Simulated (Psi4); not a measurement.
**C2H4O (oxirane) at wB97X-V/def2-SVPD**

Aim: the vertical electron affinity of C2H4O (oxirane) at wB97X-V/def2-SVPD, from 2 runs. 

The calculation is run with Psi4 1.11.

**The experiment to reproduce.**

From NIST CCCBDB, for the gas: dipole moment 1.89 D.

How close the calculation comes is told below.

### Step 1. The molecule

C2H4O has 7 atoms, charge 0, and is taken as a singlet. As SMILES, `C1CO1`. Geometry: relaxed at PBE0-D4/def2-TZVP.

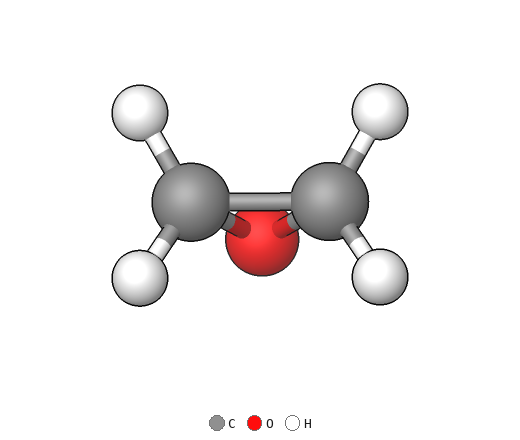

The structure, seen from a chosen angle (carbon grey, oxygen red, hydrogen white).

### Step 2. A single-point energy at wB97X-V/def2-SVPD

File job.dat:

```
memory 1600 MB

molecule {
  0 1
  C
  C 1 R2
  O 2 R3 1 A3
  H 1 R4 3 A4 2 D4
  H 1 R5 4 A5 3 D5
  H 2 R6 3 A6 1 D6
  H 2 R7 6 A7 3 D7

  R2 = 1.457967
  R3 = 1.415509
  A3 = 59.00454
  R4 = 1.086983
  A4 = 115.33863
  D4 = -110.54524
  R5 = 1.087037
  A5 = 115.62793
  D5 = 138.79592
  R6 = 1.087055
  A6 = 115.34416
  D6 = -110.54408
  R7 = 1.087032
  A7 = 115.62227
  D7 = 138.79474
  units angstrom
  symmetry c1
}

set globals {
  basis def2-SVPD
  puream true
  e_convergence 1e-09
  d_convergence 1e-08
  scf_type pk
  dft_radial_points 99
  dft_spherical_points 590
}

energy_value = energy("wb97x-v")
```

Run with:

```sh
psi4 -n 1 job.dat job.out
```

job.out:

```text
[...]
  Running in c1 symmetry.
[...]
  Nuclear repulsion =   75.707401054971911
[...]
  Multiplicity = 1
[...]
  Nalpha       = 12
  Nbeta        = 12
[...]
    Number of basis functions: 95
[...]
   @RKS iter   1:  -153.55955227764133   -2.83899e-01   4.15490e-03 DIIS/ADIIS
[...]
   @RKS iter  10:  -153.63664265274167   -6.70752e-12   3.59544e-09 DIIS
[...]
    Orbital Energies [Eh]
    ---------------------
    Doubly Occupied:
       1A    -19.243969     2A    -10.340141     3A    -10.339859
       4A     -1.211864     5A     -0.798228     6A     -0.759159
       7A     -0.638142     8A     -0.601149     9A     -0.513609
      10A     -0.494216    11A     -0.426137    12A     -0.386204
[...]
  @RKS Final Energy:  -153.63664265274167
   => Energetics <=
    Nuclear Repulsion Energy =             75.7074010549719105
    One-Electron Energy =                -357.5849113760911564
    Two-Electron Energy =                 142.6018134166930054
    DFT Exchange-Correlation Energy =     -14.4570412683770098
    Empirical Dispersion Energy =           0.0000000000000000
    VV10 Nonlocal Energy =                  0.0960955200615628
    Total Energy =                       -153.6366426527416706
[...]
 Multipole Moments:
 ------------------------------------------------------------------------------------
     Multipole            Electronic (a.u.)      Nuclear  (a.u.)        Total (a.u.)
 ------------------------------------------------------------------------------------
 L = 1.  Multiply by 2.5417464519 to convert [e a0] to [Debye]
 Dipole X            :         -0.0000509            0.0000445           -0.0000064
 Dipole Y            :         -1.6240993            2.4029817            0.7788824
 Dipole Z            :         -0.0000592            0.0000233           -0.0000359
 Magnitude           :                                                    0.7788824
[...]
```

Run time: 61 s. Hardware: 1 thread of Intel Xeon 6975P-C (Granite Rapids), shared host; peak memory 0.82 GiB.

### Step 3. The doublet anion

File job.in:

```
memory 1.6 GB

molecule system {
  -1 2
  C
  C 1 1.457967
  O 2 1.415509 1 59.00454
  H 1 1.086983 3 115.33863 2 -110.54524
  H 1 1.087037 4 115.62793 3 138.79592
  H 2 1.087055 3 115.34416 1 -110.54408
  H 2 1.087032 6 115.62227 3 138.79474
  symmetry c1
}

set {
  reference            uks
  puream               true
  e_convergence        1e-09
  d_convergence        1e-08
  scf_type             pk
  dft_radial_points    99
  dft_spherical_points 590
  maxiter              100
}

result, w = energy("wb97x-v/def2-SVPD", return_wfn=True)
print_variables()
```

Run with:

```sh
psi4 -i job.in -o job.out -n 1
```

job.out:

```text
[...]
  Running in c1 symmetry.
[...]
  Nuclear repulsion =   75.707401054971911
[...]
  Multiplicity = 2
[...]
  Nalpha       = 13
  Nbeta        = 12
[...]
    Number of basis functions: 95
[...]
   @UKS iter   1:  -153.20922439720800    6.64290e-02   6.90757e-03 ADIIS/DIIS
[...]
   @UKS iter  20:  -153.54711095983330   -3.11246e-10   6.64325e-09 DIIS
[...]
   @S^2 Observed:                7.503509399E-01
[...]
    Orbital Energies [Eh]
    ---------------------
    Alpha Occupied:
       1A    -19.069219     2A    -10.153877     3A    -10.153591
       4A     -1.036282     5A     -0.618983     6A     -0.580039
       7A     -0.457842     8A     -0.426888     9A     -0.337476
      10A     -0.311421    11A     -0.248676    12A     -0.212595
      13A      0.087899
    Alpha Virtual:
      14A      0.225542    15A      0.261380    16A      0.263036
      17A      0.319279    18A      0.323259    19A      0.352603
      20A      0.366761    21A      0.372402    22A      0.377353
      23A      0.417995    24A      0.428410    25A      0.460076
[...]
  @UKS Final Energy:  -153.54711095983330
   => Energetics <=
    Nuclear Repulsion Energy =             75.7074010549719105
    One-Electron Energy =                -361.7937682239274295
    Two-Electron Energy =                 146.9312892517497460
    DFT Exchange-Correlation Energy =     -14.4899834224700026
    Empirical Dispersion Energy =           0.0000000000000000
    VV10 Nonlocal Energy =                  0.0979503798424674
    Total Energy =                       -153.5471109598333044
[...]
 Multipole Moments:
 ------------------------------------------------------------------------------------
     Multipole            Electronic (a.u.)      Nuclear  (a.u.)        Total (a.u.)
 ------------------------------------------------------------------------------------
 L = 1.  Multiply by 2.5417464519 to convert [e a0] to [Debye]
 Dipole X            :         -0.0001627            0.0000445           -0.0001183
 Dipole Y            :         -3.5855776            2.4029817           -1.1825959
 Dipole Z            :          0.0005875            0.0000233            0.0006108
 Magnitude           :                                                    1.1825961
[...]
```

Wall time 2.1 min (1 thread of Intel Xeon 6975P-C (Granite Rapids), shared host); peak memory 0.82 GiB.

### Step 4. Summary of results

At wB97X-V/def2-SVPD:

| quantity | value |
| --- | --- |
| singlet C2H4O: total energy | -153.63664 Eh |
| singlet C2H4O: dipole moment | 1.98 D |
| singlet C2H4O: HOMO energy | -10.51 eV |
| singlet C2H4O: LUMO energy | 2.51 eV |
| singlet C2H4O: HOMO–LUMO gap | 13.02 eV |
| doublet anion: total energy | -153.54711 Eh |
| doublet anion: HOMO energy (highest over α and β) | 2.39 eV |
| doublet anion: LUMO energy (lowest over α and β) | 6.14 eV |
| doublet anion: ⟨S²⟩ | 0.750 |
| vertical electron affinity (to the doublet anion) | -2.436 eV |

The anion lies 2.44 eV (56 kcal/mol) above the neutral: the electron isn't bound at this level, and such a value depends on the basis. At wB97X-V/def2-SVPD: Experiment gives 1.89 D for the dipole moment (NIST CCCBDB), so the computed value is 0.09 D (5 %) too high. The HOMO (doublet anion) lies at positive energy, 2.39 eV; only total energies tell whether the electron is bound.
